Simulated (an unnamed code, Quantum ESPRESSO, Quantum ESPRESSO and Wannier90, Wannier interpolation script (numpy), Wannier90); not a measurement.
**ZrRh: spin Hall conductivity from Wannier functions**

Wanted: a Wannier model of ZrRh with spin–orbit coupling and its spin Hall conductivity.

Program: Quantum ESPRESSO and Wannier90. Level of theory: PBEsol, plane waves, spinors with spin–orbit coupling; Wannier interpolation. Results are calculated unless marked as measured.

**1. The starting structure**

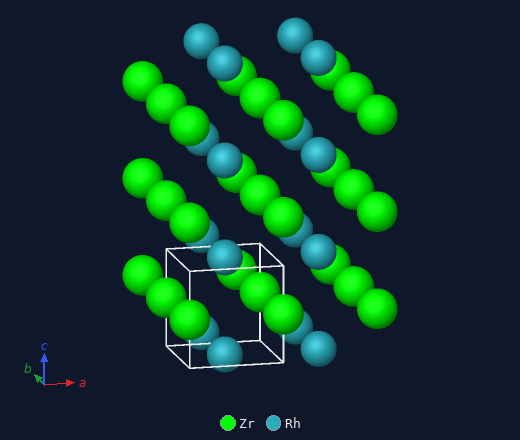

Start, viewed slightly off an axis; zirconium green, rhodium blue. 2×2×3 cells are drawn. Some periodic images of atoms are drawn too.

As a file:

```cif
data_structure
_symmetry_space_group_name_H-M 'P4/mmm'
_symmetry_Int_Tables_number 123
_cell_length_a 3.2462
_cell_length_b 3.2462
_cell_length_c 3.3513
_cell_angle_alpha 90.000
_cell_angle_beta 90.000
_cell_angle_gamma 90.000
_cell_volume 35.32
loop_
_atom_site_label
_atom_site_type_symbol
_atom_site_symmetry_multiplicity
_atom_site_Wyckoff_symbol
_atom_site_fract_x
_atom_site_fract_y
_atom_site_fract_z
_atom_site_occupancy
Zr1 Zr 1 b 0.00000 0.00000 0.50000 1
Rh1 Rh 1 c 0.50000 0.50000 0.00000 1
```

The cell is taken from the Materials Project. The cell comes from a database of computed structures and need not be a phase that has been made.

**2. SCF on spinors**

A spin Hall current needs spin–orbit coupling here, so the states are spinors from the start. The run fixes the density and the energy scale for the windows of the Wannier step.

The input, scf.in:

```
&control
  calculation = 'scf', prefix = 'w', outdir = './tmp', pseudo_dir = './pseudo'
/
&system
  ibrav = 0, nat = 2, ntyp = 2
  ecutwfc = 75
  occupations = 'smearing', smearing = 'fd', degauss = 0.003675
  nbnd = 55
  noncolin = .true., lspinorb = .true.
/
&electrons
  conv_thr = 1e-09, mixing_beta = 0.4, mixing_mode = 'plain', electron_maxstep = 100
/
CELL_PARAMETERS angstrom
 3.24624209 0.00000000 0.00000000
 0.00000000 3.24624209 0.00000000
 0.00000000 0.00000000 3.35126368
ATOMIC_SPECIES
 Zr 1.0 Zr.upf
 Rh 1.0 Rh.upf
ATOMIC_POSITIONS crystal
 Zr 0.00000000 0.00000000 0.50000000
 Rh 0.50000000 0.50000000 0.00000000
K_POINTS automatic
 7 7 6 0 0 0
```

The run is started by

```console
OMP_NUM_THREADS=1 mpirun -n 2 pw.x -nk 2 -in scf.in > scf.out
```

Output:

```text
[excerpt: banner, timings and solver notes left out]
Program PWSCF v.7.5 starts
     bravais-lattice index     =            0
     lattice parameter (alat)  =       6.1345  a.u.
     unit-cell volume          =     238.3236 (a.u.)^3
     number of atoms/cell      =            2
     number of atomic types    =            2
     number of electrons       =        29.00
     number of Kohn-Sham states=           55
     kinetic-energy cutoff     =      75.0000  Ry
     charge density cutoff     =     300.0000  Ry
     scf convergence threshold =      1.0E-09
     mixing beta               =       0.4000
     number of iterations used =            8  plain     mixing
     Exchange-correlation= PBESOL
                           (   1   4  10   8   0   0   0)
     Non magnetic calculation with spin-orbit
     celldm(1)=   6.134508  celldm(2)=   0.000000  celldm(3)=   0.000000
     celldm(4)=   0.000000  celldm(5)=   0.000000  celldm(6)=   0.000000
     crystal axes: (cart. coord. in units of alat)
               a(1) = (   1.000000   0.000000   0.000000 )
               a(2) = (   0.000000   1.000000   0.000000 )
               a(3) = (   0.000000   0.000000   1.032352 )
     reciprocal axes: (cart. coord. in units 2 pi/alat)
               b(1) = (  1.000000  0.000000  0.000000 )
               b(2) = (  0.000000  1.000000  0.000000 )
               b(3) = (  0.000000  0.000000  0.968662 )
     PseudoPot. # 1 for Zr read from file:
     ./pseudo/Zr.upf
     Pseudo is Norm-conserving + core correction, Zval = 12.0
     Generated using ONCVPSP code by D. R. Hamann
     PseudoPot. # 2 for Rh read from file:
     ./pseudo/Rh.upf
     Pseudo is Norm-conserving + core correction, Zval = 17.0
     Generated using ONCVPSP code by D. R. Hamann
     atomic species   valence    mass     pseudopotential
     Zr               12.00     1.00000     Zr( 1.00)
     Rh               17.00     1.00000     Rh( 1.00)
     16 Sym. Ops., with inversion, found
   Cartesian axes
     site n.     atom                  positions (alat units)
         1        Zr     tau(   1) = (   0.0000000   0.0000000   0.5161759  )
         2        Rh     tau(   2) = (   0.5000000   0.5000000   0.0000000  )
     number of k points=    40  Fermi-Dirac smearing, width (Ry)=  0.0037
                       cart. coord. in units 2pi/alat
        k(    1) = (   0.0000000   0.0000000   0.0000000), wk =   0.0034014
        k(    2) = (   0.0000000   0.0000000   0.1614437), wk =   0.0068027
[... cut ...]
   -26.9000 -26.9000 -10.0756 -10.0756  -8.4374  -8.4374  -8.2054  -8.2054
    13.7981  13.7981  13.9090  13.9090  14.7137  14.7137  14.8404  14.8404
    16.9521  16.9521  17.6112  17.6112  18.6610  18.6610  18.8745  18.8745
    20.6294  20.6294  22.5898  22.5898  23.3074  23.3074  24.5344  24.5344
    27.6183  27.6183  28.7435  28.7435  30.3365  30.3365  30.6129  30.6129
    31.8663  31.8663  34.7287  34.7287  39.7200  39.7205  39.9111
          k = 0.4286 0.4286 0.3229 (  2598 PWs)   bands (ev):
   -60.1736 -60.1736 -30.8372 -30.8372 -30.6442 -30.6442 -26.9281 -26.9281
   -26.9129 -26.9129 -10.1155 -10.1155  -8.4297  -8.4297  -8.3367  -8.3367
    14.4957  14.4957  14.8161  14.8161  14.8993  14.8993  15.2737  15.2737
    16.4800  16.4800  16.5971  16.5971  17.9546  17.9546  18.1193  18.1193
    21.7917  21.7917  22.7428  22.7428  25.0272  25.0272  25.4707  25.4707
    26.6034  26.6034  28.4751  28.4751  29.7286  29.7286  30.7295  30.7295
    31.0174  31.0174  32.5512  32.5512  39.4472  39.5310  39.5312
          k = 0.4286 0.4286-0.4843 (  2598 PWs)   bands (ev):
   -60.1731 -60.1731 -30.8372 -30.8372 -30.6388 -30.6388 -26.9267 -26.9267
   -26.9193 -26.9193 -10.1376 -10.1376  -8.4258  -8.4258  -8.3982  -8.3982
    14.8845  14.8845  14.9494  14.9494  15.1228  15.1228  15.9757  15.9757
    16.1106  16.1106  16.3515  16.3515  17.4095  17.4095  17.7761  17.7761
    22.8068  22.8068  22.8500  22.8500  24.3723  24.3723  26.5266  26.5266
    26.7728  26.7728  27.9303  27.9303  29.7921  29.7921  30.1740  30.1740
    30.7151  30.7151  31.1823  31.1823  41.1280  41.1280  41.3329
     the Fermi energy is    18.4337 ev
!    total energy              =    -335.71766255 Ry
     estimated scf accuracy    <          8.1E-10 Ry
     smearing contrib. (-TS)   =      -0.00137604 Ry
     internal energy E=F+TS    =    -335.71628651 Ry
     The total energy is F=E-TS. E is the sum of the following terms:
     one-electron contribution =     -87.35675068 Ry
     hartree contribution      =      60.13950526 Ry
     xc contribution           =     -57.57937710 Ry
     ewald contribution        =    -250.91966399 Ry
     convergence has been achieved in   9 iterations
     XML data file, charge density, pseudopotentials, collected wavefunctions
     Called by init_run:
     Called by electrons:
     Called by c_bands:
     Called by *egterg:
     Called by h_psi:
                                        0.00s GPU  (     644 calls)
     General routines
     Parallel routines
=------------------------------------------------------------------------------=
   JOB DONE.
=------------------------------------------------------------------------------=
=------------------------------------------------------------------------------=
   JOB DONE.
=------------------------------------------------------------------------------=
```

Wall time 79 s (2 MPI ranks of Arm Neoverse V1, shared host); 2.6 min of CPU time.

Numbers from this step:

```
Fermi energy : 18.43 eV
```

The run, held to time reversal, converged; its Fermi energy lies at 18.43 eV on this program's zero.

**3. Reference path**

A path that lies mostly off the mesh serves as the test of the interpolation.

The input, bands.in:

```
&control
  calculation = 'bands', prefix = 'w', outdir = './tmp', pseudo_dir = './pseudo', verbosity = 'low'
/
&system
  ibrav = 0, nat = 2, ntyp = 2
  ecutwfc = 75
  occupations = 'smearing', smearing = 'fd', degauss = 0.003675
  nbnd = 55
  noncolin = .true., lspinorb = .true.
/
&electrons
  conv_thr = 1e-09, mixing_beta = 0.4, mixing_mode = 'plain', electron_maxstep = 100, diago_full_acc = .true.
/
CELL_PARAMETERS angstrom
 3.24624209 0.00000000 0.00000000
 0.00000000 3.24624209 0.00000000
 0.00000000 0.00000000 3.35126368
ATOMIC_SPECIES
 Zr 1.0 Zr.upf
 Rh 1.0 Rh.upf
ATOMIC_POSITIONS crystal
 Zr 0.00000000 0.00000000 0.50000000
 Rh 0.50000000 0.50000000 0.00000000
K_POINTS crystal_b
6
 0.00000000 0.00000000 0.00000000 10
 0.00000000 0.50000000 0.00000000 10
 0.50000000 0.50000000 0.00000000 10
 0.00000000 0.00000000 0.00000000 10
 0.00000000 0.00000000 0.50000000 10
 0.00000000 0.50000000 0.50000000 10
```

The run is started by

```console
OMP_NUM_THREADS=1 mpirun -n 2 pw.x -nk 2 -in bands.in > bands.out
```

Output:

```text
[excerpt: banner, timings and solver notes left out]
[banner, memory and clock lines left out]
     bravais-lattice index     =            0
     lattice parameter (alat)  =       6.1345  a.u.
     unit-cell volume          =     238.3236 (a.u.)^3
     number of atoms/cell      =            2
     number of atomic types    =            2
     number of electrons       =        29.00
     number of Kohn-Sham states=           55
     kinetic-energy cutoff     =      75.0000  Ry
     charge density cutoff     =     300.0000  Ry
     Exchange-correlation= PBESOL
[...]
-60.1763 -60.1763 -30.8283 -30.8283 -30.6759 -30.6759 -26.9318 -26.9318
   -26.8902 -26.8902 -10.0447 -10.0447  -8.4416  -8.4416  -8.0893  -8.0893
    13.2379  13.2379  13.4912  13.4912  14.8445  14.8445  14.9476  14.9476
    17.2750  17.2750  18.0292  18.0292  19.4005  19.4005  19.5050  19.5050
    19.9651  19.9651  22.3838  22.3838  22.5270  22.5270  22.9557  22.9557
    28.2423  28.2423  28.8279  28.8279  30.0454  30.0454  30.1076  30.1076
    31.9968  31.9968  36.9113  36.9113  39.2148  39.2148  39.8216
     XML data file, pseudopotentials, collected wavefunctions
                                        0.00s GPU  (     976 calls)
                                        0.00s GPU  (     976 calls)
```

Run time: 80 s. Hardware: 2 MPI ranks.

**4. Non-self-consistent run**

This interface needs every point of a uniform mesh, without symmetry, and many empty states for the outer window.

The input, nscf.in:

```
&control
  calculation = 'nscf', prefix = 'w', outdir = './tmp', pseudo_dir = './pseudo', verbosity = 'low'
/
&system
  ibrav = 0, nat = 2, ntyp = 2
  ecutwfc = 75
  occupations = 'smearing', smearing = 'fd', degauss = 0.003675
  nbnd = 90
  noncolin = .true., lspinorb = .true.
  nosym = .true., noinv = .true.
/
&electrons
  conv_thr = 1e-09, mixing_beta = 0.4, mixing_mode = 'plain', electron_maxstep = 100, diago_full_acc = .true.
/
CELL_PARAMETERS angstrom
 3.24624209 0.00000000 0.00000000
 0.00000000 3.24624209 0.00000000
 0.00000000 0.00000000 3.35126368
ATOMIC_SPECIES
 Zr 1.0 Zr.upf
 Rh 1.0 Rh.upf
ATOMIC_POSITIONS crystal
 Zr 0.00000000 0.00000000 0.50000000
 Rh 0.50000000 0.50000000 0.00000000
K_POINTS crystal
64
 0.0000000000 0.0000000000 0.0000000000 0.01562500
 0.0000000000 0.0000000000 0.2500000000 0.01562500
 0.0000000000 0.0000000000 0.5000000000 0.01562500
 ... (the rest of the uniform mesh)
```

The run is started by

```console
OMP_NUM_THREADS=1 mpirun -n 2 pw.x -nk 2 -in nscf.in > nscf.out
```

Output:

```text
[excerpt: banner, timings and solver notes left out]
[banner, memory and clock lines left out]
     bravais-lattice index     =            0
     lattice parameter (alat)  =       6.1345  a.u.
     unit-cell volume          =     238.3236 (a.u.)^3
     number of atoms/cell      =            2
     number of atomic types    =            2
     number of electrons       =        29.00
     number of Kohn-Sham states=           90
     kinetic-energy cutoff     =      75.0000  Ry
     charge density cutoff     =     300.0000  Ry
[...]
38.5863  38.5863  44.0256  44.0256  44.2109  44.2109  44.5542  44.5542
    45.6370  45.6370  45.8288  45.8288  46.0698  46.0698  46.5972  46.5972
    49.5192  49.5192  50.3057  50.3057  54.0917  54.0917  54.4847  54.4847
    54.9852  54.9852  57.0387  57.0387  58.0149  58.0149  58.6065  58.6065
    59.2732  59.2732
     the Fermi energy is    18.1104 ev
     (compare with:    18.4337 eV, computed in scf)
     XML data file, pseudopotentials, collected wavefunctions
                                        0.00s GPU  (    1192 calls)
                                        0.00s GPU  (    1192 calls)
```

The job ended after 3.5 min (2 MPI ranks; 6.9 min of CPU time).

**5. The interface to Wannier90**

Overlaps between neighbouring points give spreads and the position operator; the spin matrices serve the spin current.

The input, pw2wan.in:

```
&inputpp
  outdir = './tmp', prefix = 'w', seedname = 'w'
  write_mmn = .true., write_amn = .true., write_spn = .true., spn_formatted = .true.
/
```

The run is started by

```console
OMP_NUM_THREADS=1 mpirun -n 2 pw2wannier90.x -in pw2wan.in > pw2wannier90.out
```

Output:

```text
[excerpt: banner, timings and solver notes left out]
[banner, memory and clock lines left out]
     Reading nscf_save data
     ./tmp/w.save/
     IMPORTANT: XC functional enforced from input :
     Exchange-correlation= PBESOL
                           (   1   4  10   8   0   0   0)
     Any further DFT definition will be discarded
     Please, verify this is what you really want
     Reading collected, re-writing distributed wavefunctions
      Spin CASE ( non-collinear )
  Wannier mode is: standalone
  -----------------
  *** Reading nnkp
  -----------------
[...]
0.000000    0.000000    0.516176  1  1  1    1.000000
[... cut ...]
  *** Compute  A projections
  Number of local k points =       64
  AMN calculated
  ---------------
  *** Compute  M
  ---------------
  Number of local k points =       64
  MMN calculated
  ------------------
  *** Compute  Spin
  ------------------
  Number of local k points =       64
  SPIN calculated
  *** Orbital terms are not computed
  *** SHC terms are not computed
  ----------------
  *** Write bands
  ----------------
  *** Plot info is not printed
  *** Parity info is not printed
  ------------
  *** Stop pp
  ------------
     Internal routines:
     Internal routines:
```

It took 47 s on 2 MPI ranks.

**6. Wannier90**

The subspace is chosen for smoothness across the zone with the frozen states kept; with no localisation steps the functions are the projections of the trial orbitals on that subspace.

The input, w.win:

```
num_wann = 36
num_bands = 74
exclude_bands = 1-16
dis_win_max = 56.23
dis_froz_max = 21.43
dis_num_iter = 100
dis_conv_tol = 1e-7
dis_mix_ratio = 0.8
num_iter = 0
conv_tol = 1e-6
conv_window = 4
num_print_cycles = 50
guiding_centres = true
spinors = true
spn_formatted = true
write_u_matrices = true
begin projections
f=0.000000,0.000000,0.500000:s;p;d
f=0.500000,0.500000,0.000000:s;p;d
end projections
begin unit_cell_cart
ang
 3.24624209 0.00000000 0.00000000
 0.00000000 3.24624209 0.00000000
 0.00000000 0.00000000 3.35126368
end unit_cell_cart
begin atoms_frac
Zr 0.00000000 0.00000000 0.50000000
Rh 0.50000000 0.50000000 0.00000000
end atoms_frac
mp_grid = 4 4 4
begin kpoints
 0.0000000000 0.0000000000 0.0000000000
 0.0000000000 0.0000000000 0.2500000000
 0.0000000000 0.0000000000 0.5000000000
 ... (the rest of the uniform mesh)
end kpoints
```

The run is started by

```console
OMP_NUM_THREADS=1 mpirun -n 2 wannier90.x w > wannier90.out
```

Output:

```text
[excerpt: banners, tables of k-points and intermediate centres left out]
                                    SYSTEM
                                    ------
                              Lattice Vectors (Ang)
                    a_1     3.246242   0.000000   0.000000
                    a_2     0.000000   3.246242   0.000000
                    a_3     0.000000   0.000000   3.351264
                   Unit Cell Volume:      35.31591  (Ang^3)
                        Reciprocal-Space Vectors (Ang^-1)
                    b_1     1.935526   0.000000   0.000000
                    b_2     0.000000   1.935526   0.000000
                    b_3     0.000000   0.000000   1.874870
 *----------------------------------------------------------------------------*
 |   Site       Fractional Coordinate          Cartesian Coordinate (Ang)     |
 +----------------------------------------------------------------------------+
 | zr   1   0.00000   0.00000   0.50000   |    0.00000   0.00000   1.67563    |
 | rh   1   0.50000   0.50000   0.00000   |    1.62312   1.62312   0.00000    |
 *----------------------------------------------------------------------------*
                                ------------
                                K-POINT GRID
[... cut ...]
  WF centre and spread   18  ( -0.000000, -0.000000,  1.675632 )     1.12261323
  WF centre and spread   19  (  1.623121,  1.623121, -0.000000 )     1.99372614
  WF centre and spread   20  (  1.623121,  1.623121,  0.000000 )     1.99372614
  WF centre and spread   21  (  1.623121,  1.623121,  0.000000 )     2.04536196
  WF centre and spread   22  (  1.623121,  1.623121, -0.000000 )     2.04536196
  WF centre and spread   23  (  1.623121,  1.623121, -0.000000 )     2.01289778
  WF centre and spread   24  (  1.623121,  1.623121,  0.000000 )     2.01289778
  WF centre and spread   25  (  1.623121,  1.623121, -0.000000 )     2.01289778
  WF centre and spread   26  (  1.623121,  1.623121,  0.000000 )     2.01289778
  WF centre and spread   27  (  1.623121,  1.623121, -0.000000 )     0.81760804
  WF centre and spread   28  (  1.623121,  1.623121,  0.000000 )     0.81760804
  WF centre and spread   29  (  1.623121,  1.623121, -0.000000 )     0.79287883
  WF centre and spread   30  (  1.623121,  1.623121, -0.000000 )     0.79287883
  WF centre and spread   31  (  1.623121,  1.623121, -0.000000 )     0.79287883
  WF centre and spread   32  (  1.623121,  1.623121, -0.000000 )     0.79287883
  WF centre and spread   33  (  1.623121,  1.623121,  0.000000 )     0.81109879
  WF centre and spread   34  (  1.623121,  1.623121,  0.000000 )     0.81109879
  WF centre and spread   35  (  1.623121,  1.623121, -0.000000 )     0.79100302
  WF centre and spread   36  (  1.623121,  1.623121, -0.000000 )     0.79100302
  Sum of centres and spreads ( 29.216179, 29.216179, 30.161373 )    55.87007161
         Spreads (Ang^2)       Omega I      =    33.036627271
        ================       Omega D      =     0.000218233
                               Omega OD     =    22.833226106
    Final Spread (Ang^2)       Omega Total  =    55.870071609
 Writing checkpoint file w.chk... done
 *---------------------------------------------------------------------------*
 |                               PLOTTING                                    |
 *---------------------------------------------------------------------------*
 *===========================================================================*
 *===========================================================================*
 All done: wannier90 exiting
```

Wannier90's subspace iteration was stopped at its cap, which is common practice; the check of the interpolation is the first test of the model.

This step gave:

```
gauge-invariant spread : 33.04 Å²
diagonal spread        : 2.18e-4 Å²
off-diagonal spread    : 22.83 Å²
total spread           : 55.87 Å²
```

(Part 1 of 2 ends here.)

[Logs and program files are shortened in this print: banners, set-up blocks, solver, clock and traceback lines can be left out without a mark of their own.]

[Logs are printed without paths, hosts, clocks, repeated set-up lines and the standing remarks that a program may print on its own settings, such as how far it seeks lower states.]

[Hosts, paths, dates, database ids (printed as entryN), source tags and the programs' standing remarks are cut or masked in the printed files.]

[Where a cell is said to come from a database of computed structures, the database is the Materials Project.]

[Lattice constants of own cells that a recipe calls measured were typed without a cited source.]
